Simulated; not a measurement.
# Al2C+ (doublet): trial inputs and their diagnosis

2 inputs are run for Al2C+ (doublet) as typed; the log has to tell whether the result can be used and what must change.

The runs use an electronic-structure code, Gaussian basis; the settings change from run to run.

33 further runs of the same task are left out: 17 that didn't finish, 16 set aside as unsound or not needed.

### 1 The system

The geometry is a PBE0/def2-TZVP stationary point (not a proven minimum) of the parent state, kept for this charge and spin.

3 atoms, charge 1, spin multiplicity 2.

Atoms are counted from 1 here; the program's logs count them from 0.

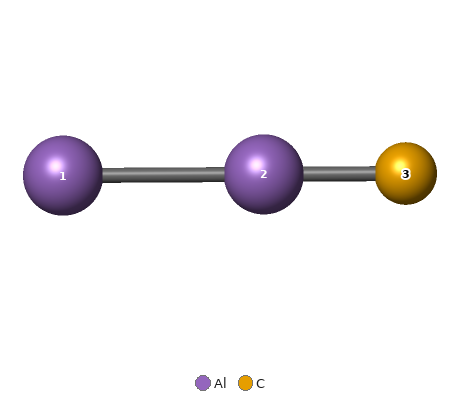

The geometry (aluminium purple, carbon amber); atoms are numbered from 1 in the order of the file.

As a file:

```xyz
3

Al    0.0000    0.0000    2.4194
Al    0.0000    0.0000   -0.2619
C     0.0000    0.0000   -2.1574
```

### 2 Attempt 1

The input, in.yaml:

```yaml
crystal:
  periodic: [false, false, false]
  atoms:
    - {symbol: Al, position_ang: [0.000000, 0.000000, 2.419367]}
    - {symbol: Al, position_ang: [0.000000, 0.000000, -0.261933]}
    - {symbol: C, position_ang: [0.000000, 0.000000, -2.157433]}
basis:
  gaussian: {orbitals: cc-pVDZ}
total_charge: 1
magnetization: {spin_polarized: false, initial_magnetization: 1}
correlation: {active_space: {ras: {orbitals: [4, 1, 34], electrons: 6, max_holes: 2, max_particles: 2}, fixed_orbitals: true}}
accuracy: high
scf: {lower_state_search: off}
output: {forces: true}
```

Command:

```console
$ dft run in.yaml --threads 1 --pin off --events-out ev --progress --plain --max-ram 2393MiB
```

Standard output:

```text
Functional definition: HF
  name "HF"
  cite "Fock, Z. Phys. 61, 126 (1930) doi:10.1007/BF01340294"
  parent pbe
  exchange = exact_x
  correlation = 0
these checks for a lower state are left out or cut short: starts, cluster_reference, orbital_swaps, neighbouring_geometries, increment
984 factors; integrals over basis functions are off by at most 3.7e-9 eV
mean field evaluation 1: about -14168.4277 eV, gradient 5.0e1 eV
mean field evaluation 2: about -14168.4317 eV, gradient 5.0e1 eV
mean field evaluation 4: about -14181.9594 eV, gradient 6.3e0 eV
mean field evaluation 8: about -14182.3366 eV, gradient 2.2e0 eV
mean field evaluation 16: about -14183.2645 eV, gradient 1.7e-3 eV
mean field evaluation 32: about -14183.8482 eV, gradient 1.3e-8 eV
mean field -14183.84816478 eV, -521.2468058982 hartree, gradient 6.8e-9 eV, S^2 0.750000; 1 other end points of the search recorded, 0 dependent functions left out
reference -14183.84816478 eV, -521.2468058982 hartree; 16, 15 occupied and 34, 35 virtual orbitals, 984 factors
Error: 6 electrons in 39 orbitals form no window around the highest filled level of the reference
```

Run time: 1.3 s. Hardware: 1 thread of Arm Neoverse V1, shared host.

Diagnosis: The run stopped with an error. The electron count of the restricted space is wrong. To mend it, count the correlated electrons again.

### 3 Attempt 2

The input, in.yaml:

```yaml
crystal:
  periodic: [false, false, false]
  atoms:
    - {symbol: Al, position_ang: [0.000000, 0.000000, 4.571878]}
    - {symbol: Al, position_ang: [0.000000, 0.000000, -0.494975]}
    - {symbol: C, position_ang: [0.000000, 0.000000, -4.076901]}
basis:
  gaussian: {orbitals: cc-pVDZ}
total_charge: 1
magnetization: {spin_polarized: false, initial_magnetization: 1}
correlation: {active_space: {window: {electrons: 5, orbitals: 6}}}
accuracy: high
output: {forces: true}
```

Same command.

Standard output:

```text
Functional definition: HF
  name "HF"
  cite "Fock, Z. Phys. 61, 126 (1930) doi:10.1007/BF01340294"
  parent pbe
  exchange = exact_x
  correlation = 0
944 factors; integrals over basis functions are off by at most 3.9e-9 eV
mean field evaluation 1: about -14177.4622 eV, gradient 2.1e1 eV
mean field evaluation 2: about -14177.4628 eV, gradient 2.1e1 eV
mean field evaluation 4: about -14179.1973 eV, gradient 1.4e1 eV
mean field evaluation 8: about -14181.3881 eV, gradient 4.9e0 eV
mean field evaluation 16: about -14181.6119 eV, gradient 5.6e-6 eV
mean field evaluation 32: about -14179.4324 eV, gradient 7.0e0 eV
mean field evaluation 64: about -14181.3761 eV, gradient 4.6e-4 eV
mean field evaluation 96: about -14180.7304 eV, gradient 2.7e-1 eV
mean field evaluation 128: about -14181.5134 eV, gradient 5.9e-1 eV
mean field evaluation 160: about -14179.0627 eV, gradient 4.1e0 eV
mean field evaluation 192: about -14181.2567 eV, gradient 2.5e-1 eV
mean field evaluation 224: about -14180.7666 eV, gradient 7.6e-1 eV
mean field evaluation 256: about -14181.4710 eV, gradient 2.7e-4 eV
mean field evaluation 288: about -14181.4714 eV, gradient 4.2e-2 eV
mean field -14181.61187948 eV, -521.1646239291 hartree, gradient 3.5e-8 eV, S^2 0.750000; 23 other end points of the search recorded, 0 dependent functions left out
reference -14181.61187948 eV, -521.1646239291 hartree; 16, 15 occupied and 34, 35 virtual orbitals, 944 factors
state -14184.58931011 eV, -521.2740424867 hartree
the orbitals are reached from a further start. From the first start the search ends at -14183.06089139 eV, -521.2178741345 hartree
the calculation of the forces begins
Total energy: -14184.58931011 eV, -521.2740424867 hartree
Atom 0 at     0.000000     0.000000     4.571878 Å, force     0.000000    -0.000000    -0.357747 eV/Å
Atom 1 at     0.000000     0.000000    -0.494975 Å, force    -0.000000    -0.000000     0.291583 eV/Å
Atom 2 at     0.000000     0.000000    -4.076901 Å, force    -0.000000     0.000000     0.066164 eV/Å
Dipole moment:    -0.000000    -0.000000     0.918304 e Å
```

Run time: 42 s. Hardware: 1 thread of Arm Neoverse V1, shared host.

**Diagnosis.** The run converged, which proves nothing about the input. The coordinates are scaled by the bohr-ångström factor. The shortest distance is 3.58 Å, against 1.90 Å in the geometry of step 1. Its energy belongs to another geometry. Fix: restore the coordinates in ångström.

### 4 Summary

```
attempt                level                ended                                                   cause   time
      1         CISD/cc-pVDZ  stopped by an error     the electron count of the restricted space is wrong  1.3 s
      2  CASSCF(5,6)/cc-pVDZ            converged  the coordinates are scaled by the bohr-ångström factor   42 s
```

1 stopped by an error, 1 converged. The input that converges on a wrong geometry or spin is the dangerous one: no error points at it, so geometry and ⟨S²⟩ have to be checked.
